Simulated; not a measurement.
# How the atoms sit in ZnGa₂Se₄

ZnGa₂Se₄ in the tetragonal space group I4̄, a = 5.565 Å and c = 10.942 Å. The picture shows the structure after relaxing cell and atoms with r²SCAN.

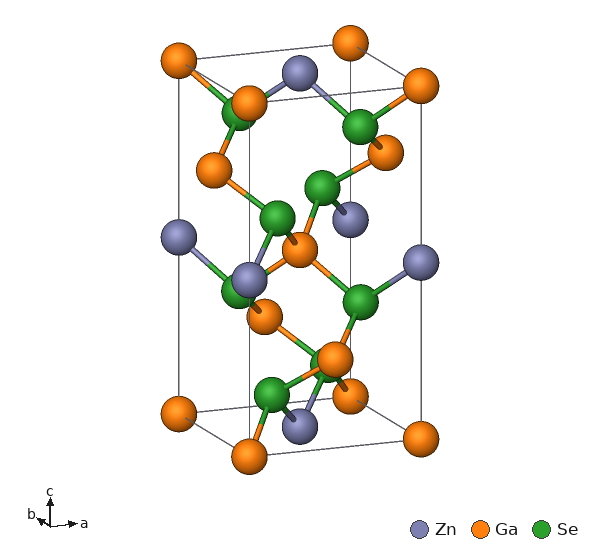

The picture shows more atoms than one cell owns: a corner is shared by eight cells, an edge by four and a face by two. That gives:

```
element        place  drawn  share of each  atoms
     Zn   on an edge      4            1/4      1
     Zn    on a face      2            1/2      1
     Ga  at a corner      8            1/8      1
     Ga    on a face      4            1/2      2
     Ga       inside      1              1      1
     Se       inside      8              1      8
```

So the cell holds 2 Zn, 4 Ga and 8 Se, which is two formula units of ZnGa₂Se₄.

Its volume is 338.90 Å³ and the atoms in it weigh 1041.42 u, so the density is 1041.42 × 1.6605 / 338.90 = 5.10 g/cm³.

The structure is taken as given: this run doesn't tell whether it is the form that the compound takes at room conditions.

Cost of the run (cell relaxation, r2SCAN, ZnGa2Se4, 7 atoms, k-mesh 6×6×6, cutoff 500 eV): 74 s of wall time on 4 threads of Intel Xeon Platinum 8259CL at 2.50GHz (Skylake/Cascade Lake), shared host.
